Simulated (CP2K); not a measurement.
**AM1 run of C2H2O (ethenone)**

Aim: the vertical electron affinity of C2H2O (ethenone) at AM1, from 2 runs. 

The results are computed with CP2K 2026.2.

1 further run of the same task is left out (set aside as unsound or not needed).

**Measured values to compare with.**

From NIST CCCBDB, for the gas: dipole moment 1.42 D.

How close the calculation comes is told below.

### 1 Starting point

C2H2O has 5 atoms, charge 0, and is taken as a singlet. SMILES: `C=C=O`. The coordinates come from a PBE0-D4/def2-TZVP relaxation.

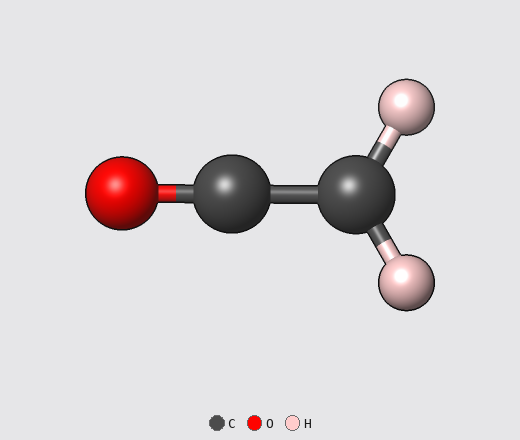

Viewed from a chosen angle; carbon dark grey, oxygen red, hydrogen pink.

### 2 A single-point energy at AM1

The input, gas.inp:

```
&GLOBAL
  PROJECT_NAME gas
  RUN_TYPE ENERGY
  PRINT_LEVEL MEDIUM
&END GLOBAL
&FORCE_EVAL
  METHOD QS
  &DFT
    &QS
      METHOD AM1
      EPS_DEFAULT 1.0E-10
      &SE
        &COULOMB
          CUTOFF [angstrom] 50
          RC_RANGE [angstrom] 0
        &END COULOMB
        &EXCHANGE
          CUTOFF [angstrom] 50
          RC_RANGE [angstrom] 0
        &END EXCHANGE
      &END SE
    &END QS
    &POISSON
      PERIODIC NONE
      POISSON_SOLVER ANALYTIC
    &END POISSON
    &SCF
      SCF_GUESS ATOMIC
      EPS_SCF 1.0E-06
      MAX_SCF 40
      &OT
        MINIMIZER DIIS
        PRECONDITIONER FULL_ALL
      &END OT
      &OUTER_SCF
        EPS_SCF 1.0E-06
        MAX_SCF 5
      &END OUTER_SCF
    &END SCF
    &PRINT
      &MOMENTS
        PERIODIC F
        REFERENCE COM
        MAX_MOMENT 1
      &END MOMENTS
      &MO_CUBES
        NLUMO 3
        NHOMO -1
        WRITE_CUBE F
      &END MO_CUBES
      &HIRSHFELD OFF
      &END HIRSHFELD
    &END PRINT
  &END DFT
  &SUBSYS
    &CELL
      ABC 12.5 12.4 11.7
      PERIODIC NONE
    &END CELL
    &COORD
      C     -0.361800     0.279000    -0.270700
      C      0.535300    -0.429800     0.362500
      O      1.329000    -1.057000     0.922700
      H     -1.204100    -0.217300    -0.729100
      H     -0.248500     1.351400    -0.326800
    &END COORD
    &TOPOLOGY
      &CENTER_COORDINATES
      &END CENTER_COORDINATES
    &END TOPOLOGY
  &END SUBSYS
&END FORCE_EVAL
```

Command:

```console
$ OMP_NUM_THREADS=1 cp2k.psmp -i gas.inp -o gas.out
```

Output:

```text
CP2K| version string:                                       CP2K version 2026.2
[...]
 GLOBAL| Method name                                                        CP2K
[...]
 GLOBAL| Run type                                                         ENERGY
[...]
                             - Atoms:                                          5
[...]
                             - Spherical basis functions:                     14
[...]
 Number of electrons:                                                         16
[...]
     1 OT DIIS     0.15E+00    0.0     0.42405473       -18.9007124486 -1.89E+01
[...]
     6 OT DIIS     0.15E+00    0.0     0.00000054       -22.1448852037 -1.20E-10
  *** SCF run converged in     6 steps ***
  Core-core repulsion energy [eV]:                            695.22941451528186
  Core Hamiltonian energy [eV]:                              -968.11920390526097
  Two-electron integral energy [eV]:                         -659.40636469698120
  Electronic energy [eV]:                                   -1297.82238625375157
  Total energy [eV]:                                         -602.59297173846971
  Atomic reference energy [eV]:                               602.44637961258672
  Heat of formation [kcal/mol]:                                -3.38049499853999
[...]
 SE_DIPOLE| Moment [Debye]          0.65954670      -0.52126004       0.46542895
 SE_DIPOLE| Derivative [a.u.]       0.00000000       0.00000000       0.00000000
 *** WARNING in qs_scf_post_se.F:140 :: Printing of MO cube files not ***
 *** implemented for Semi-Empirical method.                           ***
 ENERGY| Total FORCE_EVAL ( QS ) energy [hartree]            -22.144885203744657
[...]
```

Run time: 0.44 s. Hardware: 1 thread of Arm Neoverse V2, shared host.

### 3 The doublet anion at the same level

The input, molecule.inp:

```
&GLOBAL
  PROJECT molecule
  RUN_TYPE ENERGY
  PRINT_LEVEL MEDIUM
&END GLOBAL
&FORCE_EVAL
  METHOD QUICKSTEP
  &DFT
    CHARGE -1
    MULTIPLICITY 2
    UNRESTRICTED_KOHN_SHAM T
    &QS
      METHOD AM1
      EPS_DEFAULT 1.0E-10
      &SE
        &COULOMB
          CUTOFF [angstrom] 50
          RC_RANGE [angstrom] 0
        &END COULOMB
        &EXCHANGE
          CUTOFF [angstrom] 50
          RC_RANGE [angstrom] 0
        &END EXCHANGE
      &END SE
    &END QS
    # no periodic images
    &POISSON
      PERIODIC NONE
      POISSON_SOLVER ANALYTIC
    &END POISSON
    &SCF
      SCF_GUESS ATOMIC
      EPS_SCF 1.0E-06
      MAX_SCF 40
      &OT
        MINIMIZER DIIS
        PRECONDITIONER FULL_ALL
      &END OT
      &OUTER_SCF
        EPS_SCF 1.0E-06
        MAX_SCF 5
      &END OUTER_SCF
    &END SCF
    # extra output
    &PRINT
      &MOMENTS
        PERIODIC F
        REFERENCE COM
        MAX_MOMENT 1
      &END MOMENTS
      &MO_CUBES
        NLUMO 3
        NHOMO -1
        WRITE_CUBE F
      &END MO_CUBES
      &HIRSHFELD OFF
      &END HIRSHFELD
    &END PRINT
  &END DFT
  &SUBSYS
    &CELL
      ABC 12.5 12.4 11.7
      PERIODIC NONE
    &END CELL
    &COORD
      C     -0.361800     0.279000    -0.270700
      C      0.535300    -0.429800     0.362500
      O      1.329000    -1.057000     0.922700
      H     -1.204100    -0.217300    -0.729100
      H     -0.248500     1.351400    -0.326800
    &END COORD
    &TOPOLOGY
      &CENTER_COORDINATES
      &END CENTER_COORDINATES
    &END TOPOLOGY
  &END SUBSYS
&END FORCE_EVAL
```

Command:

```console
$ OMP_NUM_THREADS=1 cp2k.psmp -i molecule.inp -o molecule.out
```

Output:

```text
CP2K| version string:                                       CP2K version 2026.2
[...]
 GLOBAL| Method name                                                        CP2K
[...]
 GLOBAL| Run type                                                         ENERGY
[...]
                             - Atoms:                                          5
[...]
                             - Spherical basis functions:                     14
[...]
 Number of electrons:                                                          9
[...]
     1 OT DIIS     0.15E+00    0.0     0.20917277       -19.0168818619 -1.90E+01
[...]
    16 OT DIIS     0.15E+00    0.0     0.00000089       -22.1415891389 -8.18E-10
  *** SCF run converged in    16 steps ***
  Core-core repulsion energy [eV]:                            695.22941451528186
  Core Hamiltonian energy [eV]:                             -1006.04038518429661
  Two-electron integral energy [eV]:                         -583.38462116835194
  Electronic energy [eV]:                                   -1297.73269576847269
  Total energy [eV]:                                         -602.50328125319072
  Atomic reference energy [eV]:                               602.44637961258672
  Heat of formation [kcal/mol]:                                -1.31218310882495
[...]
 SE_DIPOLE| Moment [Debye]         -0.12268031       0.09716015      -0.08671927
 SE_DIPOLE| Derivative [a.u.]       0.00000000       0.00000000       0.00000000
 *** WARNING in qs_scf_post_se.F:140 :: Printing of MO cube files not ***
 *** implemented for Semi-Empirical method.                           ***
 ENERGY| Total FORCE_EVAL ( QS ) energy [hartree]            -22.141589138915620
[...]
```

Run time: 0.8 s. Hardware: 1 thread of Arm Neoverse V2, shared host.

### 4 Summary of results

Level: AM1.

| quantity | value |
| --- | --- |
| singlet C2H2O: total energy | -22.14489 Eh |
| singlet C2H2O: dipole moment | 0.96 D |
| singlet C2H2O: heat of formation | -3.4 kcal/mol |
| doublet anion: total energy | -22.14159 Eh |
| doublet anion: heat of formation | -1.3 kcal/mol |
| vertical electron affinity (to the doublet anion) | -0.090 eV |

**Reading.** The anion lies 0.09 eV (2.1 kcal/mol) above the neutral: the electron isn't bound at this level. The measured dipole moment is 1.42 D (NIST CCCBDB); the computed value is 0.46 D (32 %) too low.
